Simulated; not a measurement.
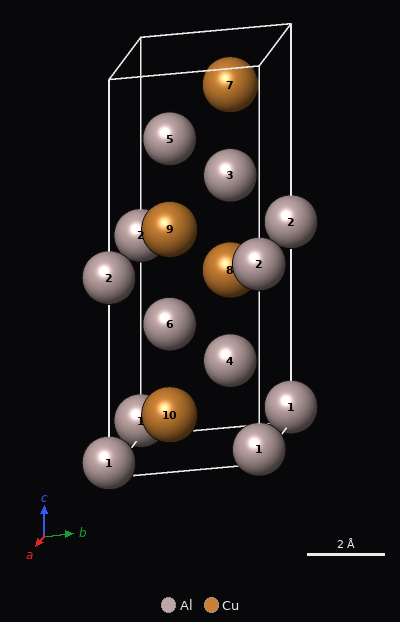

*The structure as given in the input (spheres-only view of the cell of the calculation, set on other vectors, seen slightly off an axis; atoms are numbered from 1 in the order of the input). An atom can appear more than once, as a periodic image.*

## Single-point calculation, with input and output: Al3Cu2

System: Al3Cu2 (P3m1, 10 atoms in the cell).
Method: DFT PBE, scalar-relativistic, plane waves, PAW, no spin polarisation.

The structure derives from a Materials Project entry. It belongs to a series of runs on one base structure; here: the crystal opened by +0.75 A across the cut. Figures and captions count atoms from 1; the log counts them from 0 in places.

**The input**
```yaml
crystal:
  lattice:
    - [-2.071326167, -3.5876421603, 0.0]
    - [2.071326167, -3.5876421603, 0.0]
    - [0.0, 0.0, 10.8305450924]
  atoms:
    - { symbol: Al, position: [0.0, 0.0, 0.0371835187] }
    - { symbol: Al, position: [0.0, 0.0, 0.5025592227] }
    - { symbol: Al, position: [0.6666666667, 0.6666666667, 0.6659942812] }
    - { symbol: Al, position: [0.6666666667, 0.6666666667, 0.2006185773] }
    - { symbol: Al, position: [0.3333333333, 0.3333333333, 0.804499868] }
    - { symbol: Al, position: [0.3333333333, 0.3333333333, 0.3391241641] }
    - { symbol: Cu, position: [0.6666666667, 0.6666666667, 0.8935562793] }
    - { symbol: Cu, position: [0.6666666667, 0.6666666667, 0.4281805754] }
    - { symbol: Cu, position: [0.3333333333, 0.3333333333, 0.57693787] }
    - { symbol: Cu, position: [0.3333333333, 0.3333333333, 0.1115621661] }
basis:
  ecutwfc: 420
kpoints:
  mp_grid: { grid: [13, 13, 5] }
hamiltonian:
  xc: pbe
scf:
  occupations: { method: gaussian, width: 0.15 }
output:
  forces: true
  stress: true
  eigenvalues: true
  write_density: true
  write_potential: true
  elf: true
  volumetric_format: npy
```

Run as:
```bash
dft run input.yaml --threads 2 --pin off --max-ram 5120MiB --backend cpu --events-out ev --progress --plain --runs-dir out
```

**The program's output**
```
Engine: dft, x86_64-unknown-linux-gnu
Pseudopotentials: kind: paw
Pseudopotential: Al, paw, valence charge 3, recommended cutoff 420 eV (normal), Al.paw
Pseudopotential: Cu, paw, valence charge 19, recommended cutoff 420 eV (normal), Cu.paw
Functional definition: PBE
  parameter kappa = 0.804
  parameter beta = 0.06672455060314922
  exchange = pbe_x(kappa = kappa, mu = beta*pi^2/3)
  correlation = pbe_c(beta = beta)
Crystal: 10 atoms, lattice volume = 160.967 Å³
Basis set: ecut = 420 eV, 3097 PW (Γ), exchange–correlation on 60×60×150 points (8 copies of the dense FFT grid, shifted against one another)
Bands: 57, of which v1, the nominal top of the filled ones, is band 47 counted from 1 (46 counted from 0)
Symmetry: 6 space group operations
Space group: P3m1 (ITA 156), of the structure as read, at distance tolerance 5.4e-5 Å
k-points: 91 of 845 (time reversal used)
Non-local potential: Al, projectors of the file, l = 0: 2, l = 1: 2, l = 2: 1
Non-local potential: Cu, projectors of the file, l = 0: 3, l = 1: 2, l = 2: 3, l = 3: 1
PAW form: soft (Blöchl's): semilocal exchange-correlation on the pseudo side does not see the compensation charge
PAW one-centre angular grid: Al, 110 points (default); XC on 64 Gauss nodes
PAW one-centre angular grid: Cu, 590 points (default); XC on 64 Gauss nodes
Initial density: superposition of atomic densities (neutral atoms: chi_scale 0, normalization atom), corrected by the library's trained network
Initial wavefunctions: pseudopotential atomic-orbital guess
Functional: x = pbe(κ = 0.804, μ = 0.2195149727645171), c = pbe(β = 0.06672455060314922)
SCF iter   1: F=—  HF=-29726.452701 eV  |F-HF|=—  |Δ(HF+E_count)|=         —  Δρ=3.49e-3  dr2=1.18e-1  ethr=1.77e-3  ⟨swp⟩=9.6  Hψ=23542  notcnv=0  defer=2
preconditioner: auto → Kerker (q_TF=auto, 2.494 Å⁻¹)  [metal: Δε(μ)=0.016 eV  Ē_g=6.725 eV  σ=0.150 eV  W_gap=0.06  n_scr=50 (ndim 8)  ℏωp=23.0 eV  f_vac=0.002  D(μ)=3.51/eV (n_scr^D=24)]
SCF iter   2: F=—  HF=-29726.449330 eV  |F-HF|=—  |Δ(HF+E_count)|=   3.37e-3  Δρ=1.78e-3  dr2=5.34e-2  ethr=1.25e-4  ⟨swp⟩=1.0  Hψ=6007  notcnv=0  defer=3
SCF iter   3: F=—  HF=-29726.446376 eV  |F-HF|=—  |Δ(HF+E_count)|=   2.95e-3  Δρ=2.67e-3  dr2=1.84e-2  ethr=5.68e-5  ⟨swp⟩=2.0  Hψ=5749  notcnv=0  defer=3
SCF iter   4: F=—  HF=-29726.443907 eV  |F-HF|=—  |Δ(HF+E_count)|=   2.47e-3  Δρ=3.45e-4  dr2=8.05e-4  ethr=1.96e-5  ⟨swp⟩=2.0  Hψ=6002  notcnv=0  defer=3
SCF iter   5: F=—  HF=-29726.443873 eV  |F-HF|=—  |Δ(HF+E_count)|=   3.38e-5  Δρ=1.72e-4  dr2=6.60e-5  ethr=8.56e-7  ⟨swp⟩=2.2  Hψ=6527  notcnv=0  defer=3
SCF iter   6: F=—  HF=-29726.443938 eV  |F-HF|=—  |Δ(HF+E_count)|=   6.43e-5  Δρ=7.46e-5  dr2=1.22e-5  ethr=7.02e-8  ⟨swp⟩=2.0  Hψ=7319  notcnv=0  defer=3
SCF iter   7: F=—  HF=-29726.443940 eV  |F-HF|=—  |Δ(HF+E_count)|=   2.72e-6  Δρ=9.44e-5  dr2=1.03e-5  ethr=1.30e-8  ⟨swp⟩=2.0  Hψ=7664  notcnv=0  defer=3
SCF iter   8: F=—  HF=-29726.443939 eV  |F-HF|=—  |Δ(HF+E_count)|=   9.91e-7  Δρ=1.61e-5  dr2=8.06e-7  ethr=1.09e-8  ⟨swp⟩=2.0  Hψ=7021  notcnv=0  defer=3
SCF iter   9: F=—  HF=-29726.443939 eV  |F-HF|=—  |Δ(HF+E_count)|=   6.53e-8  Δρ=8.14e-6  dr2=2.40e-7  ethr=8.58e-10  ⟨swp⟩=1.6  Hψ=5033  notcnv=0  defer=3
SCF iter  10: F=-29726.443939 eV  HF=-29726.443939 eV  |F-HF|=3.01e-8  |Δ(HF+E_count)|=  3.64e-11  Δρ=4.33e-6  dr2=3.16e-8  ethr=1.06e-10  ⟨swp⟩=13.1  Hψ=32657  notcnv=0
SCF 1 converged in 10 iterations: F = -29726.443939 eV  dr2 = 3.16e-8
  greatest PAW one-centre occupation: 1.000 electrons in one spin orbital (limit 2), on the Cu atom at site 6 (counted from 0), in its partial waves of l = 0
```

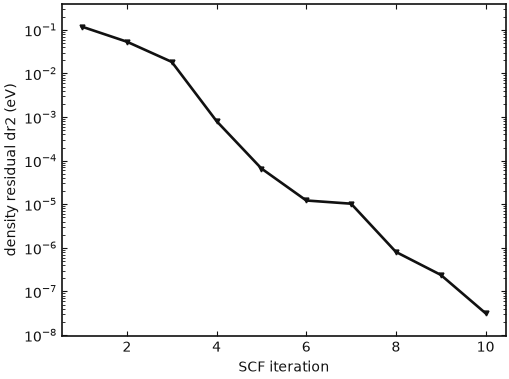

*Convergence of the self-consistent field: density residual dr2 against the SCF iteration.*

The residual falls at every step.

```
SCF converged after 10 iterations
Free energy (F): -29726.443939 eV
Harris-Foulkes:  -29726.443939 eV  (|F-HF|=3.01e-8)
Internal energy: -29726.405026 eV  (E = F + TS)
E sigma→0 (E₀):  -29726.424483 eV
Entropy (-TS):   -0.038913 eV (-3.891 meV/atom)
Fermi energy:    9.697028 eV
--- Per-component energies (eV) ---
  E_band       = -1963.975572
  E_kinetic    = 1331.608172
  E_local      = -23669.140224  (includes V_loc(G=0)·N_el)
  E_nonlocal   = 1602.754121
  E_hartree    = 10605.468697
  E_xc         = -596.040340
  E_vxc        = -635.341097  (∫ρ·V_xc dr)
  E_paw        = -9441.811650  (= ΣΔE_a)
  E_vpaw       = -1804.807330  (= ΣTr[D̂ρ^β])
  E_aug_tail   = 0.001085  (compensation charges beyond the density's cutoff)
  E_ewald      = -9559.244886
  E_smearing   = -0.038913  (= −TS)
  E_closure    = -0.000000  (closes the sum)
  Σ components = -29726.443939   (vs F -29726.443939, Δ=0.00e0)
--- Forces (eV/Å), atoms counted from 1 ---
  atom   1  Al    -0.00000000     0.00000000    -0.58401204
  atom   2  Al     0.00000000     0.00000000     0.04433242
  atom   3  Al     0.00000000     0.00000000     0.23959598
  atom   4  Al    -0.00000000     0.00000000    -0.86160968
  atom   5  Al     0.00000000    -0.00000000     0.94209067
  atom   6  Al     0.00000000    -0.00000000    -0.09539905
  atom   7  Cu     0.00000000    -0.00000000     0.59522538
  atom   8  Cu     0.00000000     0.00000000     0.04407733
  atom   9  Cu     0.00000000     0.00000000    -0.05411878
  atom  10  Cu    -0.00000000     0.00000000    -0.27015934
  max |Σ_I F_I| component: 2.29e-5 eV/Å
--- Stress (GPa, compression-positive) ---
       -2.350248       0.000000      -0.000000
        0.000000      -2.350248       0.000000
       -0.000000       0.000000      -4.093462
  P = ⅓ Tr σ = -2.9313 GPa (-29.313 kbar)
--- Band table (eV; the first three rows and the last of 91) ---
  k-point 0: bands = ["-104.3541", "-104.3488", "-103.9640", "-103.5446", "-61.7111", "-61.7101", "-61.7101", "-61.7047", "-61.7020", "-61.7020", "-61.3268", "-61.3268", "-61.3010", "-60.9405", "-60.8932", "-60.8932", "-0.9330", "0.5555", "1.0587", "3.6940", "4.1409", "4.6244", "4.6244", "4.9898", "4.9898", "5.0339", "5.4114", "5.4114", "5.5609", "5.5609", "5.8006", "5.8280", "5.8280", "5.8810", "5.8810", "6.1074", "6.1074", "6.2651", "6.3825", "6.3825", "6.4292", "9.9531", "9.9531", "10.7031", "10.9728", "10.9728", "11.3877", "11.3877", "11.4278", "11.9827", "11.9827", "12.3547", "12.4821", "12.4821", "12.5525", "12.9922", "13.4692"]
  k-point 1: bands = ["-104.3541", "-104.3488", "-103.9640", "-103.5446", "-61.7111", "-61.7101", "-61.7101", "-61.7047", "-61.7020", "-61.7020", "-61.3268", "-61.3268", "-61.3010", "-60.9405", "-60.8932", "-60.8932", "-0.9166", "0.3647", "1.3629", "3.2768", "4.3502", "4.6246", "4.6246", "4.9898", "4.9898", "5.0630", "5.4077", "5.4077", "5.5680", "5.5680", "5.7688", "5.8256", "5.8256", "5.8774", "5.8774", "6.1095", "6.1095", "6.1777", "6.3829", "6.3829", "6.8139", "9.7809", "9.9780", "9.9780", "10.8851", "10.8851", "11.3796", "11.3796", "12.0050", "12.0050", "12.2277", "12.3637", "12.6128", "12.6128", "12.6648", "13.0150", "13.6116"]
  k-point 2: bands = ["-104.3541", "-104.3488", "-103.9640", "-103.5446", "-61.7111", "-61.7101", "-61.7101", "-61.7047", "-61.7020", "-61.7020", "-61.3268", "-61.3268", "-61.3010", "-60.9405", "-60.8932", "-60.8932", "-0.8873", "0.1789", "1.8765", "2.6677", "4.4805", "4.6247", "4.6247", "4.9897", "4.9897", "5.1053", "5.4023", "5.4023", "5.5794", "5.5794", "5.7325", "5.8214", "5.8214", "5.8717", "5.8717", "6.1127", "6.1127", "6.1465", "6.3835", "6.3835", "7.5897", "8.6516", "10.0256", "10.0256", "10.7504", "10.7504", "11.3820", "11.3820", "11.9855", "11.9855", "12.3436", "12.4530", "12.9721", "12.9721", "13.0349", "13.4061", "13.7061"]
  k-point 90: bands = ["-104.3540", "-104.3489", "-103.9640", "-103.5446", "-61.7114", "-61.7112", "-61.7107", "-61.7037", "-61.7018", "-61.7015", "-61.3268", "-61.3268", "-61.3009", "-60.9405", "-60.8932", "-60.8932", "2.1617", "2.8038", "3.0358", "3.1218", "3.6990", "4.0205", "4.4723", "4.6822", "4.9123", "5.0170", "5.0680", "5.1664", "5.4260", "5.4707", "5.5496", "5.5928", "5.6839", "5.7209", "5.8518", "5.9247", "5.9680", "6.0841", "6.2268", "6.2636", "6.2878", "6.4582", "6.5655", "6.7942", "6.9885", "7.4546", "7.9716", "8.4513", "10.5331", "10.9934", "11.8194", "12.0296", "12.4890", "12.8789", "14.4227", "14.6487", "15.3151"]
```

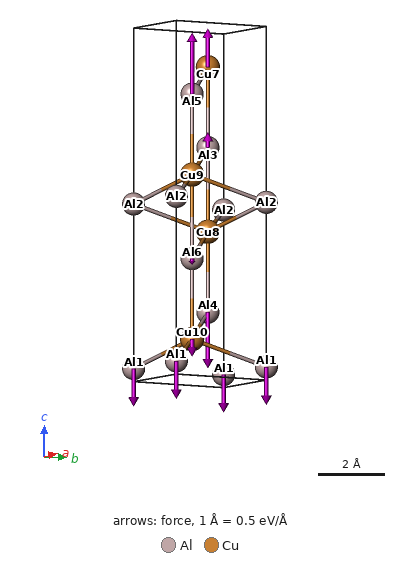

*Forces on the atoms as pink arrows (ball-and-stick view of the cell of the calculation, set on other vectors, seen at an oblique angle; atoms are numbered from 1 in the order of the input); the smallest are left out.*

The largest act on Al5 (0.94 eV/Å); Al4 (0.86 eV/Å); Cu7 (0.60 eV/Å); Al1 (0.58 eV/Å). The geometry is not a stationary point of this energy.

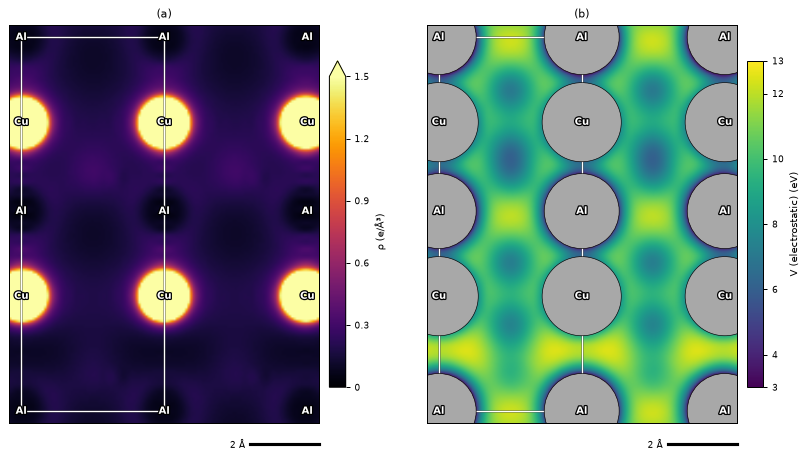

*(a) valence electron density; (b) electrostatic potential (local pseudopotential plus Hartree) felt by an electron on the (100) plane of the conventional cell. Grey discs, where drawn, cover atomic cores.*

Al–Cu (2.46 Å): the density is about 0.34 e/Å³ at the midpoint. Al–Cu (2.58 Å): ρ at the midpoint is about 0.28 e/Å³, with its minimum of 0.2 e/Å³ about 1.0 Å from Al. Away from the nuclei the density in this plane falls to 0.1 e/Å³ at its lowest. Outside the cores the potential energy rises away from the atoms and is highest about 1.7 Å from the nearest atoms; outside the discs it spans about 9 eV, and its zero is arbitrary. Core electrons are frozen (PAW), so the fields are smoothed inside the atomic spheres.

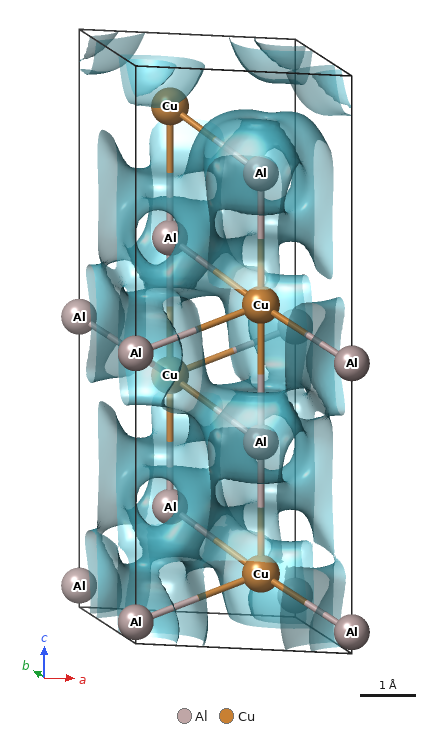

*Isosurface of the electron localisation function at 0.5 (cyan), seen slightly off an axis. Only the valence region is drawn (cores and ρ < 0.01 e/Å³ removed). Sticks mark near contacts. The outline is the cell set on symmetry axes.*

Along the contacts the grid gives the following. Al–Cu (2.46 Å): the ELF peaks at about 0.70 between the atoms. Al–Cu (2.52 Å): the ELF is about 0.45 at the midpoint, as expected for metallic bonding.

**Results in brief**

| quantity | value |
| --- | --- |
| outcome | converged |
| space group (tolerance 0.01 Å) | P3m1 (156) |
| electrons treated | 94 |
| free energy | −29726.4439 eV |
| Fermi energy | 9.697 eV |
| gap on the k-point mesh | none (metallic) |
| pressure | −2.93 GPa |
| largest force (length of the vector) | 0.942 eV/Å |
| hardware | 2 threads of AMD EPYC (Zen 3), 24 GiB of memory available, shared host |
| wall time | 47 s (CPU time 92 s) |
| peak memory | 0.86 GiB |
